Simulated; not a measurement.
**Formation energy and levels of the self-interstitial S_i (4-fold void) in CdS (F-43m)**

Charge states of S_i (4-fold void) in CdS (F-43m), set against the band edges. Model: a cell of 54 host atoms with 1 S put in.

Calculated with an electronic-structure code; place-levels on r2SCAN runs: charge-transition levels and formation energies with image-charge correction and potential alignment at the atomic sites; PAW set soft_1.

### 1. Set-up

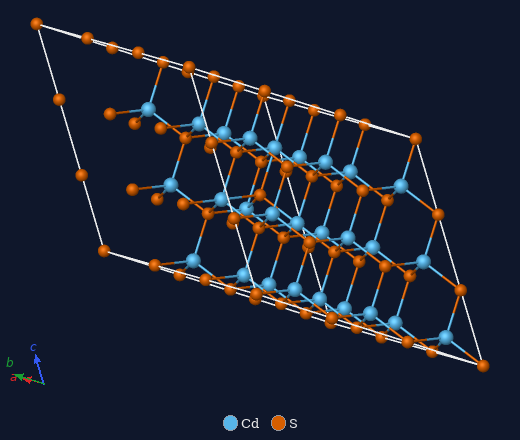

The cell as given, from a free direction (cadmium blue, sulfur orange). Bonds to atoms that aren't drawn are left out. Some periodic images of atoms are drawn too.

The cell holds 55 atoms: 27 Cd and 28 S. Cell: a = 12.471 Å, b = 12.471 Å, c = 12.471 Å, α = 60.0°, β = 60.0°, γ = 60.0°. It derives from CdS (space group F-43m). Nearest the centre at fractional (0.083, 0.750, 0.750): S55 at 0.00 Å, Cd17 at 2.55 Å, Cd13 at 2.55 Å, Cd5 at 2.55 Å, Cd35 at 2.55 Å, S52 at 2.94 Å, S48 at 2.94 Å, S54 at 2.94 Å.

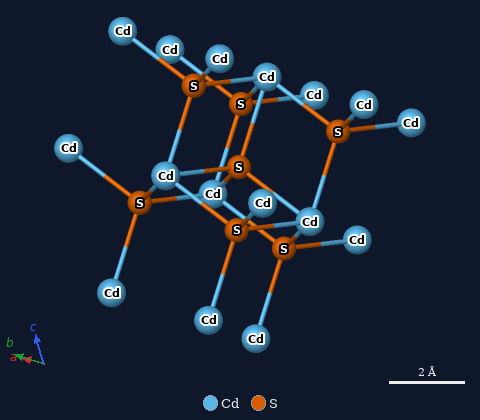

The atoms within 5 Å of the centre.

Screening for the image-charge correction: ε∞ = 6.49, ε0 = 10.34, computed on the host (DFPT, PBEsol, on the r2SCAN cell), and a cell off the functional's own equilibrium shifts the ionic part.

The cell's shortest repeat is 12.5 Å.

### 2. What was run first

Levels follow from differences of total energies between charge states, each relaxed by itself.

Random displacements of about 0.05 Å break the site symmetry at the start, so that the relaxation can reach a distorted minimum if there is one. Forces are taken at one point at (¼, ¼, ¼). The cell holds 2 electrons more than the neutral one, with a uniform background that keeps it neutral on the whole.

The sampling was tested on the host first: at the k-points planned (1x1x1 shifted 0.25 0.25 0.25) its energy lies 0.033 eV an atom from the dense-mesh value, so the final energies take a denser sampling.

One of the inputs; charge, spin and start change from state to state.

The input, qm2.relax/input.yaml:

```yaml
crystal:
  lattice:
    - [0.0, 8.81802939, 8.81802939]
    - [8.81802939, 0.0, 8.81802939]
    - [8.81802939, 8.81802939, 0.0]
  atoms:
    - { symbol: Cd, position: [0.0, 0.0, 0.0] }
    - { symbol: S, position: [0.25, 0.25, 0.25] }
    - { symbol: Cd, position: [0.0, 0.0, 0.33333333] }
[... 1 atom line left out ...]
    - { symbol: Cd, position: [0.0, 0.0, 0.66666667] }
[... 1 atom line left out ...]
    - { symbol: Cd, position: [0.0, 0.33333333, 0.0] }
[... 2 atom lines left out ...]
    - { symbol: S, position: [0.25, 0.58333333, 0.58333333] }
[... 1 atom line left out ...]
    - { symbol: S, position: [0.25, 0.58333333, 0.91666667] }
    - { symbol: Cd, position: [0.0, 0.66666667, 0.0] }
[... 2 atom lines left out ...]
    - { symbol: S, position: [0.25, 0.91666667, 0.58333333] }
    - { symbol: Cd, position: [0.0, 0.66666667, 0.66666667] }
[... 3 atom lines left out ...]
    - { symbol: Cd, position: [0.33333333, 0.0, 0.33333333] }
[... 7 atom lines left out ...]
    - { symbol: Cd, position: [0.33333333, 0.33333333, 0.66666667] }
[... 3 atom lines left out ...]
    - { symbol: Cd, position: [0.33333333, 0.66666667, 0.33333333] }
[... 1 atom line left out ...]
    - { symbol: Cd, position: [0.33333333, 0.66666667, 0.66666667] }
[... 1 atom line left out ...]
    - { symbol: Cd, position: [0.66666667, 0.0, 0.0] }
[... 3 atom lines left out ...]
    - { symbol: Cd, position: [0.66666667, 0.0, 0.66666667] }
[... 6 atom lines left out ...]
    - { symbol: S, position: [0.91666667, 0.58333333, 0.91666667] }
    - { symbol: Cd, position: [0.66666667, 0.66666667, 0.0] }
[... 2 atom lines left out ...]
    - { symbol: S, position: [0.91666667, 0.91666667, 0.58333333] }
[... 1 atom line left out ...]
    - { symbol: S, position: [0.91666667, 0.91666667, 0.91666667] }
    - { symbol: S, position: [0.083333, 0.75, 0.75] }
  host:
    repeats: [3, 3, 3]
    atoms:
      - { symbol: Cd, position: [0.0, 0.0, 0.0] }
      - { symbol: S, position: [0.75, 0.75, 0.75] }
total_charge: -2
basis:
  ecutwfc: 500
  xc_grid: 2
hamiltonian:
  xc: r2scan
  pseudopotentials: { kind: paw, paw: { folder: soft_1 } }
kpoints:
  mp_grid: { grid: [1, 1, 1], shift: [0.25, 0.25, 0.25] }
scf:
  occupations: { method: fixed }
  max_iter: 60
output:
  forces: true
  charged_corrections:
    epsilon: 6.49
    static_epsilon: 10.34
    defect_position: [0.083333, 0.75, 0.75]
relax:
  f_tol: 0.02
  max_steps: 80
  random_displacement: { amplitude: 0.05, seed: 8808 }
checkpoint:
  write: "../qm2.relax.run"
  compress: false
  write_wavefunctions: true
  write_every: 100000
```

Launch:

```sh
$ dft run input.yaml --threads 6 --pin off --max-ram 37683MiB --backend cuda --events-out ev --progress --plain --runs-dir out
```

The relaxed structure is kept and the sampling changed to a 2×2×2 shifted mesh.

The run of this state that the levels use, under r2SCAN:

The input, qm2.point/input.yaml:

```yaml
crystal:
  checkpoint: "../qm2.relax.run"
  host: checkpoint
total_charge: -2
basis:
  ecutwfc: 500
  xc_grid: 2
hamiltonian:
  xc: r2scan
  pseudopotentials: { kind: paw, paw: { folder: soft_1 } }
kpoints:
  mp_grid: { grid: [2, 2, 2], shift: [0.5, 0.5, 0.5] }
scf:
  occupations: { method: fermi_dirac, width: 0.01 }
  max_iter: 60
output:
  forces: true
  eigenvalues: true
  charged_corrections:
    epsilon: 6.49
    static_epsilon: 10.34
    defect_position: [0.083333, 0.75, 0.75]
  eigenstates: { localisation: true }
  populations: true
  band_densities: [{ bands: [v1, v1] }, { bands: [c1, c1] }]
  write_density: true
  write_potential: true
  volumetric_format: npy
  elf: true
checkpoint:
  read: "../qm2.relax.run"
  write: "../qm2.point.run"
  compress: false
  write_wavefunctions: false
  write_every: 100000
```

Relaxations under r2SCAN at one point at (¼, ¼, ¼); times on 1 × NVIDIA H100 80GB HBM3 with 6 threads of AMD EPYC 7R13 (Zen 3), shared host:

```csv
charge,moment (μB),occupations,outcome,steps,largest displacement against the far atoms (Å),time
−2,0,fixed,converged,8,0.28,16 s
−1,1,fixed,converged,23,0.82,53 s
0,0,fixed,converged,21,2.20,31 s
+1,1,fixed,converged,24,2.36,61 s
```

Single points under r2SCAN at a 2×2×2 shifted mesh; times on 1 × NVIDIA H100 80GB HBM3 with 6 threads of AMD EPYC 7R13 (Zen 3), shared host:

```csv
charge,moment (μB),occupations,outcome,time
−2,0,fermi-dirac,converged,11 s
−1,1,fermi-dirac,converged,29 s
0,0,fermi-dirac,converged,11 s
+1,1,fermi-dirac,converged,30 s
```

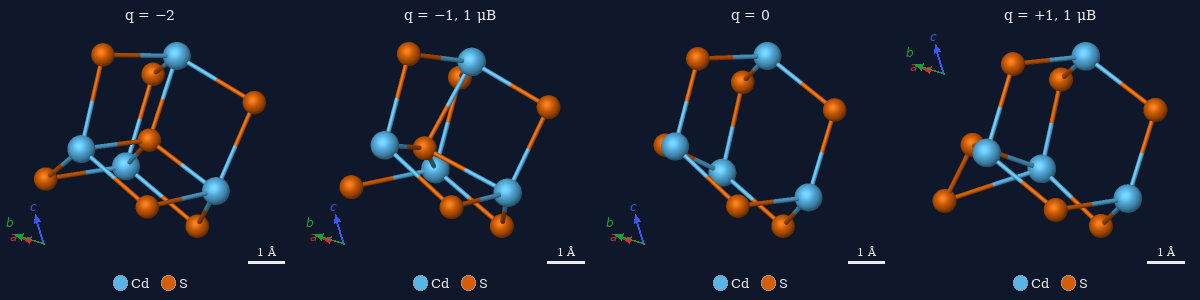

The structures near the centre after relaxation with r2SCAN, by charge.

Distances (Å) from S55 to the nearest atoms after relaxation with r2SCAN:

```csv
charge,moment (μB),1.,2.,3.,4.,5.,6.
−2,0,Cd 2.47,Cd 2.47,Cd 2.47,Cd 2.47,S 3.20,S 3.20
−1,1,Cd 2.45,Cd 2.64,S 2.64,Cd 2.69,Cd 2.70,S 3.27
0,0,S 2.11,Cd 2.48,Cd 2.58,Cd 2.99,S 3.20,S 3.52
+1,1,S 2.03,Cd 2.57,Cd 2.86,Cd 2.90,S 3.22,S 3.53
```

### 3. Placing the levels, r2SCAN

A charged cell interacts with its images and the background, and its potential has another zero than the host's. place-levels removes the first by a point-charge model, screened by the static dielectric constant since the ions have relaxed around the charge, and the second by comparing potentials at atoms far from the defect.

The host is a run of the defect-free crystal in the same cutoffs, grids and k-points, so that basis and sampling errors cancel in part in the differences. The host is run in a cell of 2 atoms on a matching mesh. Its band edges are searched through the zone by a band path, so the gap is smaller than, or equal to, that on the mesh. Chemical potentials are energies per atom of S (S12 rings, Pnnm, not the stable S8 form), run with the same functional and cutoff.

The input, levels.point.yaml:

```yaml
host:
  run: host.point.run
states: [qm2.point.run, qm1_M1.point.run, q0.point.run, qp1_M1.point.run]
geometry_from:
  qm2.point.run: qm2.relax.run
  qm1_M1.point.run: qm1_M1.relax.run
  q0.point.run: q0.relax.run
  qp1_M1.point.run: qp1_M1.relax.run
  host.point.run: host.relax.run
chemical_potentials:
  S:
    energy: -905.804739
    dataset: "<sha256 of the dataset>"
epsilon: 6.49
static_epsilon: 10.34
vertical:
  - { from: qm2.point.run, to: qm2.point_neutral.run }
  - { from: qm1_M1.point.run, to: qm1_M1.point_neutral.run }
  - { from: qp1_M1.point.run, to: qp1_M1.point_neutral.run }
```

Launch:

```sh
$ dft place-levels levels.point.yaml -- --threads 6 --pin off --max-ram 37683MiB
```

Numbers of over 12 decimals in the logs are rounded to 6 here.

What it wrote:

```text
[... repeated set-up lines and file paths are left out, and long positions are rounded to six places ...]
(+1/0) 0.406 eV above the valence edge, 1.131 eV under the conduction edge
(0/-1) 2.672 eV above the valence edge, in the conduction band; not on the lower envelope
(-1/-2) 1.712 eV above the valence edge (+1.842 eV without the band-filling correction), in the conduction band; not on the lower envelope
(0/-2) 2.192 eV above the valence edge (+2.257 eV without the band-filling correction), in the conduction band: charges between them are lowest nowhere
formation energy of charge +1: +1.437 eV with the Fermi level at the valence edge
formation energy of charge 0: +1.843 eV with the Fermi level at the valence edge
formation energy of charge -1: +4.515 eV with the Fermi level at the valence edge
formation energy of charge -2: +6.227 eV with the Fermi level at the valence edge
vertical -2 to 0: no energy, since no alignment is typed
  the change from vertical[0].from (qm2.point.run) to vertical[0].to (qm2.point_neutral.run): by its potential at epsilon 6.49 it stands at 0.070 0.737 0.738, with an rms radius of about 3.0 Å (1.7 1.7 1.7 Å across the planes of the cell's vectors); [...]
vertical -1 to 0: no energy, since no alignment is typed
  the change from vertical[1].from (qm1_M1.point.run) to vertical[1].to (qm1_M1.point_neutral.run): by its spins about the atoms it stands at 0.218 0.843 0.644, with an rms radius of about 2.5 Å (1.8 1.1 1.5 Å across the planes of the cell's vectors); [...]
vertical +1 to 0: no energy, since no alignment is typed
  the change from vertical[2].from (qp1_M1.point.run) to vertical[2].to (qp1_M1.point_neutral.run): its place and width are not told
  edges by r2scan, gap 1.537 eV; the host is sampled to repeats of 24.94 Å
  the defect's cells are sampled to repeats of 24.94 Å, like sampling
  charge +1: -248653.7773 eV with its correction of +0.301 eV, at epsilon 10.34, aligned at sites: +0.1201 eV, mean over 24 atomic sites at or beyond 6.24 Å from the defect at [0.0833, 0.7500, 0.7500], with -0.000002 for the charge's moments and without [...]
  charge 0: +0.092 eV for its dipole among its images, +0.000 omitted
  charge -1: -248638.0599 eV with its correction of +0.043 eV, at epsilon 10.34, aligned at sites: +0.1380 eV, mean over 24 atomic sites at or beyond 6.24 Å from the defect at [0.0833, 0.7500, 0.7500], with +0.000009 for the charge's moments and without [...]
  charge -2: -248629.8979 eV with its correction of +0.483 eV, at epsilon 10.34, aligned at sites: +0.1205 eV, mean over 24 atomic sites at or beyond 6.24 Å from the defect at [0.0833, 0.7500, 0.7500], with +0.000000 for the charge's moments and without [...]
  of states[3] (qp1_M1.point.run): the width of its charge, or of the change of it in a vertical transition, is not read, and a band state would take no correction: the longest wave of the two runs' potentials is 1.27 times that of the charge at a point at [...]
  of states[2] (q0.point.run): its alignment with the host at atomic sites is doubtful: a part of the defect, S at [0.2394, 0.0204, 0.5246], stands 3.83 Å off the defect's place or the host's site by it, at or past 3.72 Å (0.6 of the 6.24 Å from which on the [...]
  of states[1] (qm1_M1.point.run): the far atoms show a dipole or second moment of the defect's charge, for which the correction takes or leaves out 0.108 eV: further moments aren't read, and the relaxed atoms' own pattern can pass for one, so compare a [...]
  of states[0] (qm2.point.run): it parts from the run that its charge is read beside by 2 carriers, of which the mean alone is read, by its potential at epsilon 6.49, taken for that of held ions (one typed too small widens it): that is narrow, but one of them [...]
  of vertical[0].from (qm2.point.run): it parts from the run that its charge is read beside by 2 carriers, of which the mean alone is read, by its potential at epsilon 6.49, taken for that of held ions (one typed too small widens it): that is narrow, but one [...]
  vertical[0].to (qm2.point_neutral.run): levels filled in part (TS 0.020 eV): its energy is of no whole electron's
  of vertical[1].from (qm1_M1.point.run): stability_check_not_made
  of vertical[2].from (qp1_M1.point.run): stability_check_not_made; [...]
```

Run time: 0.39 s. Hardware: 6 threads of AMD EPYC 7R13 (Zen 3), shared host.

Levels between the charges placed, in eV above the valence top:

```csv
,gap (eV),(+1/0),(0/−1),(−1/−2)
r2SCAN,1.54,0.41,2.67,1.71
```

Corrections by state:

```csv
charge,moment (μB),image terms and alignment (eV),band filling (eV),ε used,"over the lowest of its charge, as the program ranks them, band filling apart (eV)"
+1,1.0,0.301,-,10.34,0.000
0,0.0,0.092,-,-,0.000
−1,1.0,0.043,-,10.34,0.000
−2,0.0,0.483,-0.130,10.34,0.000
```

The charged structures listed were also run neutral, and place-levels reads from each pair, by the potential or the spins, how wide the charge is by which they differ; that can be the carrier of either run.

```csv
charge,rms radius (Å),spread where it is widest against the cell (Å),wide from (Å),reading
−1,2.5,1.75,1.76,narrow
−2,3.0,1.72,1.76,narrow
```

The neutral runs of these pairs need not share the spin of the lowest neutral state, and very wide values only mean spread over the cell.

From the program's caveats on the states, each cut to its opening words:

- charge +1 (1 μB): the width of its charge, or of the change of it in a vertical transition, is not read, and a band state would take no correction: the longest wave of the two [...]
- charge +1 (1 μB): its alignment with the host at atomic sites is doubtful: a part of the defect, S at [0.3516, 0.8940, 0.5262], stands 3.72 Å off the defect's place or the [...]
- charge +1 (1 μB): the far atoms show a dipole or second moment of the defect's charge, for which the correction takes or leaves out 0.078 eV: further moments aren't read, and [...]
- charge +1 (1 μB), −1 (1 μB): flagged: stability check not made
- charge 0: its alignment with the host at atomic sites is doubtful: a part of the defect, S at [0.2394, 0.0204, 0.5246], stands 3.83 Å off the defect's place or the [...]
- charge 0: the far atoms show a dipole or second moment of the defect's charge, for which the correction takes or leaves out 0.092 eV: further moments aren't read, and [...]
- charge −1 (1 μB): the far atoms show a dipole or second moment of the defect's charge, for which the correction takes or leaves out 0.108 eV: further moments aren't read, and [...]
- charge −2: it parts from the run that its charge is read beside by 2 carriers, of which the mean alone is read, by its potential at epsilon 6.49, taken for that of held [...]
- charge −2: a band-filling correction moves a carrier to the host's band edge, which changes its energy by -0.130 eV

Chemical potentials of the elements' reference phases, run alike. Formation energy by charge state (elemental references; gap 1.54 eV):

```csv
charge,at valence top (eV),at conduction bottom (eV),correction included (eV)
+1,1.44,2.97,0.30
0,1.84,1.84,0.09
−1,4.51,2.98,0.04
−2,6.23,3.15,0.35
```

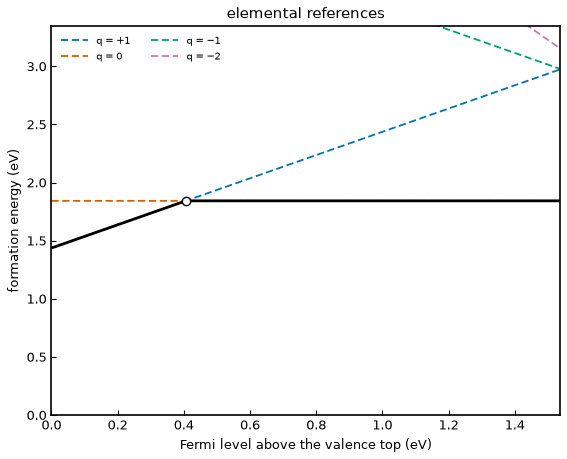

Formation energy against Fermi level; the thick line follows the lowest charge state and circles mark the transition levels.

### 4. The same at the relaxations' own k-points

The relaxations' own energies give the levels at their sampling, for comparison.

The input, levels.relax_mesh.yaml:

```yaml
host:
  run: host.relax.run
states: [qm2.relax.run, qm1_M1.relax.run, q0.relax.run, qp1_M1.relax.run]
chemical_potentials:
  S:
    energy: -905.804739
    dataset: "<sha256 of the dataset>"
```

Launch:

```sh
$ dft place-levels levels.relax_mesh.yaml -- --threads 6 --pin off --max-ram 37683MiB
```

What it wrote:

```text
(+1/0) 0.136 eV above the valence edge, 1.382 eV under the conduction edge
(0/-1) 2.764 eV above the valence edge, in the conduction band; not on the lower envelope
[...]
formation energy of charge +1: +1.298 eV with the Fermi level at the valence edge
formation energy of charge 0: +1.434 eV with the Fermi level at the valence edge
formation energy of charge -1: +4.198 eV with the Fermi level at the valence edge
formation energy of charge -2: +5.998 eV with the Fermi level at the valence edge
  edges by r2scan, gap 1.518 eV; the host is sampled to repeats of 12.47 Å
[... the lines on each state left out ...]
```

Elapsed: 0.13 s, on 6 threads.

Levels between neighbouring charges, in eV above the valence top:

```csv
,gap (eV),(+1/0),(0/−1),(−1/−2)
"one point at (¼, ¼, ¼)",1.52,0.14,2.76,1.80
a 2×2×2 shifted mesh,1.54,0.41,2.67,1.71
```

Going from one point at (¼, ¼, ¼) to a 2×2×2 shifted mesh moves the levels that carry no band-filling term by up to 0.27 eV and formation energies against the elements by up to 0.41 eV; band-filling terms, which differ between samplings, are in these energies.

### 5. Summary of results

| Item | Value |
| --- | --- |
| gap of the host | 1.54 eV (r2SCAN) |
| level (plus 1/0) | 0.41 eV above the valence top |
| level (0/minus 1) | 2.67 eV above the valence top, past the conduction bottom, not a change between lowest states |
| level (minus 1/minus 2) | 1.71 eV above the valence top, past the conduction bottom, not a change between lowest states (1.84 eV above the valence top without the band-filling term) |
| lowest of the charges placed, just above the valence top (0.02 eV) | +1 |
| lowest of the charges placed, just below the conduction bottom (0.02 eV) | 0 |
| lowest formation energy at mid-gap of the charges run, elemental references | 1.84 eV |

In words: Of the charges placed (−2, −1, 0 and +1), the lowest changes at 0.41 eV (+1/0) above the valence top, in a gap of 1.54 eV. Charges above +1 were not placed, so these runs say nothing of levels that involve them. States placed: +1 at 1 μB; 0 at 0 μB; −1 at 1 μB; −2 at 0 μB. Other spin states or structures, where not listed, weren't placed. The program finds carriers beyond a band edge of the host and adds a band-filling term at charge −2 (-0.13 eV); steps to such a charge show no bound level, and a defect level inside a band would be read the same way. At charge −1, 0 and +1 the atom put in ends up to 2.3 Å from its starting place, so the name tells the start alone and the levels can join different sites. Going from one point at (¼, ¼, ¼) to a 2×2×2 shifted mesh moves the levels that carry no band-filling term by up to 0.27 eV and formation energies against the elements by up to 0.41 eV; band-filling terms, which differ between samplings, are in these energies. Charge −2 ran without spin polarisation alone, with filled and empty levels under 1 eV apart; a triplet, if lower, would move its levels. The program doubts the alignment of potentials for at least one state, a sign that the cell is small. Limits: r2SCAN makes the gap too small and tends to spread out bound carriers; spin–orbit coupling, which can matter with heavy atoms, is left out; force components of up to 0.15 eV/Å remain in a run at the final settings.

[Logs are printed without paths, hosts, clocks, repeated set-up lines and the standing remarks that a program may print on its own settings, such as how far it seeks lower states.]

[Hosts, paths, dates, database ids (printed as entryN), source tags and the programs' standing remarks are cut or masked in the printed files.]

[Where a table of states has a column of steps, it counts the stored structures, which are thinned; the runs took as many ionic steps or more.]

[A defect's name tells the site on which it was built; relaxed atoms can leave that site.]

[For some hosts the program warned that the k-mesh of the response run may be too coarse for force constants and the static dielectric constant; such warnings are not shown here.]
